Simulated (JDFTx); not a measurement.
## Run report: InF$_{3}$, band-structure run

- system: InF$_{3}$ (R-3c, 8 atoms in the cell)
- method: Kohn-Sham DFT of a periodic cell, PBEsol, PseudoDojo-SR-PBEsol-0.4.1-standard, no spin polarisation (JDFTx 1.7.0 (patched build))

The structure derives from a Materials Project entry.

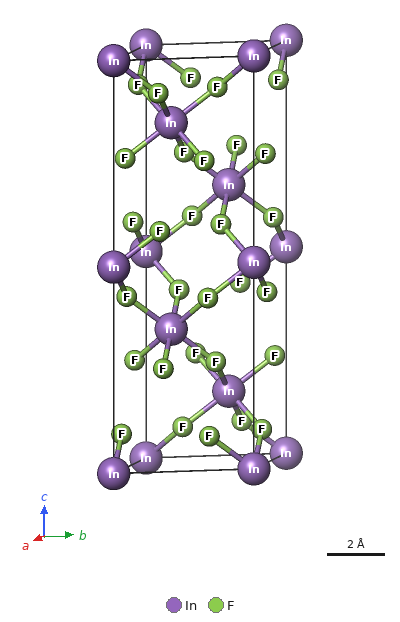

Figure 1. The structure as given in the input (ball-and-stick view of the cell 3 times as large as that of the calculation, set on its symmetry axes, seen slightly off an axis). Near neighbours in the crystal (not all of them lie inside the picture): In has 6 F at 2.08 Å; F has 2 In at 2.08 Å.

### The input
```
include InF3.lattice
coords-type Lattice
include InF3.ionpos

ion-species pseudo/In.upf
ion-species pseudo/F.upf
elec-cutoff 42 336
elec-ex-corr gga-PBEsol
elec-smearing Fermi 0.0018374661
elec-n-bands 44
electronic-minimize nIterations 30 energyDiffThreshold 1e-06
davidson-band-ratio 1.3
forces-output-coords Cartesian
include path.kpoints
symmetries none
fix-electron-density run.$VAR

dump-name bands.$VAR
dump End Ecomponents EigStats BandEigs Kpoints Forces
```

### File InF3.lattice
```
lattice \
    4.9173341733    -4.9173341733     0.0000000000 \
    2.8390242086     2.8390242086    -5.6780484172 \
    9.2738425491     9.2738425491     9.2738425491
```

### File InF3.ionpos
```
ion In     0.5000000000     0.5000000000     0.5000000000 1
ion In     0.0000000000     0.0000000000     0.0000000000 1
ion F      0.6042907800     0.8957092200     0.2500000000 1
ion F      0.1042907800     0.7500000000     0.3957092200 1
ion F      0.7500000000     0.3957092200     0.1042907800 1
ion F      0.3957092200     0.1042907800     0.7500000000 1
ion F      0.2500000000     0.6042907800     0.8957092200 1
ion F      0.8957092200     0.2500000000     0.6042907800 1
```

### File path.kpoints
```
kpoint +0.0000000000 +0.0000000000 +0.0000000000 0.020000000000
kpoint +0.0833333333 +0.0000000000 +0.0000000000 0.020000000000
kpoint +0.1666666667 +0.0000000000 +0.0000000000 0.020000000000
kpoint +0.2500000000 +0.0000000000 +0.0000000000 0.020000000000
kpoint +0.3333333333 +0.0000000000 +0.0000000000 0.020000000000
kpoint +0.4166666667 +0.0000000000 +0.0000000000 0.020000000000
kpoint +0.5000000000 +0.0000000000 +0.0000000000 0.020000000000
kpoint +0.5000000000 +0.0458289442 -0.0458289442 0.020000000000
kpoint +0.5000000000 +0.0916578884 -0.0916578884 0.020000000000
kpoint +0.5000000000 +0.1374868326 -0.1374868326 0.020000000000
kpoint +0.5000000000 +0.1833157768 -0.1833157768 0.020000000000
kpoint +0.5000000000 +0.2291447210 -0.2291447210 0.020000000000
kpoint +0.7708552790 +0.5000000000 +0.2291447210 0.020000000000
kpoint +0.7257127325 +0.5000000000 +0.2742872675 0.020000000000
kpoint +0.6805701860 +0.5000000000 +0.3194298140 0.020000000000
kpoint +0.6354276395 +0.5000000000 +0.3645723605 0.020000000000
kpoint +0.5902850930 +0.5000000000 +0.4097149070 0.020000000000
kpoint +0.5451425465 +0.5000000000 +0.4548574535 0.020000000000
kpoint +0.5000000000 +0.5000000000 +0.5000000000 0.020000000000
kpoint +0.4166666667 +0.4166666667 +0.4166666667 0.020000000000
kpoint +0.3333333333 +0.3333333333 +0.3333333333 0.020000000000
kpoint +0.2500000000 +0.2500000000 +0.2500000000 0.020000000000
kpoint +0.1666666667 +0.1666666667 +0.1666666667 0.020000000000
kpoint +0.0833333333 +0.0833333333 +0.0833333333 0.020000000000
kpoint +0.0000000000 +0.0000000000 +0.0000000000 0.020000000000
kpoint +0.0455715451 +0.0000000000 -0.0455715451 0.020000000000
kpoint +0.0911430901 +0.0000000000 -0.0911430901 0.020000000000
kpoint +0.1367146352 +0.0000000000 -0.1367146352 0.020000000000
kpoint +0.1822861802 +0.0000000000 -0.1822861802 0.020000000000
kpoint +0.2278577253 +0.0000000000 -0.2278577253 0.020000000000
kpoint +0.2734292704 +0.0000000000 -0.2734292704 0.020000000000
kpoint +0.3190008154 +0.0000000000 -0.3190008154 0.020000000000
kpoint +0.3645723605 +0.0000000000 -0.3645723605 0.020000000000
kpoint +0.6354276395 +0.3645723605 +0.0000000000 0.020000000000
kpoint +0.5677138198 +0.4322861802 +0.0000000000 0.020000000000
kpoint +0.5000000000 +0.5000000000 +0.0000000000 0.020000000000
kpoint +0.5677138198 +0.5677138198 +0.1145723605 0.020000000000
kpoint +0.6354276395 +0.6354276395 +0.2291447210 0.020000000000
kpoint +0.6128563663 +0.6128563663 +0.2742872675 0.020000000000
kpoint +0.5902850930 +0.5902850930 +0.3194298140 0.020000000000
kpoint +0.5677138198 +0.5677138198 +0.3645723605 0.020000000000
kpoint +0.5451425465 +0.5451425465 +0.4097149070 0.020000000000
kpoint +0.5225712733 +0.5225712733 +0.4548574535 0.020000000000
kpoint +0.5000000000 +0.5000000000 +0.5000000000 0.020000000000
kpoint +0.5000000000 +0.0000000000 +0.0000000000 0.020000000000
kpoint +0.5541710558 +0.0729144721 +0.0729144721 0.020000000000
kpoint +0.6083421116 +0.1458289442 +0.1458289442 0.020000000000
kpoint +0.6625131674 +0.2187434163 +0.2187434163 0.020000000000
kpoint +0.7166842232 +0.2916578884 +0.2916578884 0.020000000000
kpoint +0.7708552790 +0.3645723605 +0.3645723605 0.020000000000
```

Hardware: 2 threads of Arm Neoverse V2, 112 GiB of memory available, shared host.

Command:
```bash
jdftx -c 2 -i bands.in -o bands.out
```

### What the program printed
```
*************** JDFTx 1.7.0 (patched build) ***************

Input parsed successfully to the following command list (including defaults):
[... the input with its defaults ...]

---------- Initializing the Grid ----------
R =
[      4.91733     -4.91733            0  ]
[      2.83902      2.83902     -5.67805  ]
[      9.27384      9.27384      9.27384  ]
unit cell volume = 776.801
G =
[   0.638881   0.368858   0.225839  ]
[  -0.638881   0.368858   0.225839  ]
[ -1.32909e-17  -0.737717   0.225839  ]
Minimum fftbox size, Smin = [  92  92  92  ]
Chosen fftbox size, S = [  96  96  96  ]

---------- Initializing tighter grid for wavefunction operations ----------
R =
[      4.91733     -4.91733            0  ]
[      2.83902      2.83902     -5.67805  ]
[      9.27384      9.27384      9.27384  ]
unit cell volume = 776.801
G =
[   0.638881   0.368858   0.225839  ]
[  -0.638881   0.368858   0.225839  ]
[ -1.32909e-17  -0.737717   0.225839  ]
Minimum fftbox size, Smin = [  64  64  64  ]
Chosen fftbox size, S = [  64  64  64  ]

---------- Exchange Correlation functional ----------
Initalized PBEsol GGA exchange.
Initalized PBEsol GGA correlation.

---------- Setting up pseudopotentials ----------
Width of ionic core gaussian charges (only for fluid interactions / plotting) set to 0

Reading pseudopotential file 'pseudo/In.upf':
  'In' pseudopotential, 'PBESOL' functional
  Generated using ONCVPSP code by D. R. Hamann
  13 valence electrons, 3 orbitals, 6 projectors, 1001 radial grid points, with lMax = 2
    4D    l: 2   occupation: 10.0   eigenvalue: -0.683211
    5S    l: 0   occupation:  2.0   eigenvalue: -0.303394
    5P    l: 1   occupation:  1.0   eigenvalue: -0.092565
  Core radius for overlap checks: 2.17 bohrs.

Reading pseudopotential file 'pseudo/F.upf':
  'F' pseudopotential, 'PBESOL' functional
  Generated using ONCVPSP code by D. R. Hamann
  7 valence electrons, 2 orbitals, 5 projectors, 832 radial grid points, with lMax = 2
    2S    l: 0   occupation:  2.0   eigenvalue: -1.092210
    2P    l: 1   occupation:  5.0   eigenvalue: -0.406148
  Core radius for overlap checks: 1.56 bohrs.

Initialized 2 species with 8 total atoms.

Folded 50 k-points by 1x1x1 to 50 k-points.

---------- Setting up k-points, bands, fillings ----------
No reducable k-points.
Computing the number of bands and number of electrons
Calculating initial fillings.
nElectrons:  68.000000   nBands: 44   nStates: 50

----- Setting up reduced wavefunction bases (one per k-point) -----
average nbasis = 10101.480 , ideal nbasis = 10098.985

---------- Setting up ewald sum ----------
Optimum gaussian width for ewald sums = 2.654661 bohr.
Real space sum over 1331 unit cells with max indices [  5  5  5  ]
Reciprocal space sum over 4913 terms with max indices [  8  8  8  ]

---------- Allocating electronic variables ----------
Reading n from file 'run.n' ... done
Initializing wave functions:  linear combination of atomic orbitals
Note: number of bands (44) exceeds available atomic orbitals (42)

----------- Band structure minimization -------------
Minimization will be done independently for each quantum number.

---- Minimization of quantum number:     0  [ +0.0000000 +0.0000000 +0.0000000 ]  0.040000000 ----
BandDavidson: Iter:   0  Eband: -0.031941905232682
BandDavidson: Iter:   1  Eband: -0.064017733126691  dEband: -3.207583e-02
BandDavidson: Iter:   2  Eband: -0.074683400829367  dEband: -1.066567e-02
BandDavidson: Iter:   3  Eband: -0.077960267191433  dEband: -3.276866e-03
[... 750 lines of inner loops ...]
BandDavidson: Iter:  10  Eband: -0.079353264048790  dEband: -1.231050e-06
BandDavidson: Iter:  11  Eband: -0.079354110400860  dEband: -8.463521e-07
BandDavidson: Converged (dEband<1.000000e-06)
	FillingsUpdate:  mu: +0.166824599  nElectrons: 68.000000

Dumping 'bands.eigStats' ...
	eMin: -0.679347 at state 0 ( [ +0.000000 +0.000000 +0.000000 ] spin 0 )
	HOMO: +0.062269 at state 35 ( [ +0.500000 +0.500000 +0.000000 ] spin 0 )
	mu  : +0.166825
	LUMO: +0.214366 at state 0 ( [ +0.000000 +0.000000 +0.000000 ] spin 0 )
	eMax: +0.638148 at state 19 ( [ +0.416667 +0.416667 +0.416667 ] spin 0 )
	HOMO-LUMO gap: +0.152098
	Optical gap  : +0.153247 at state 0 ( [ +0.000000 +0.000000 +0.000000 ] spin 0 )
Done!
```

### Results in brief

| quantity | value |
| --- | --- |
| outcome | converged |
| space group (tolerance 0.01 Å) | R-3c (167) |
| electrons treated | 68 |
| gap on the band path | 4.14 eV |
| wall time | 2.4 min (CPU time 4.6 min) |
| peak memory | 0.51 GiB |

Points of doubt noted for this run: coarse mesh. The k-point mesh is coarse for a cell of this size, so the results may not be converged.
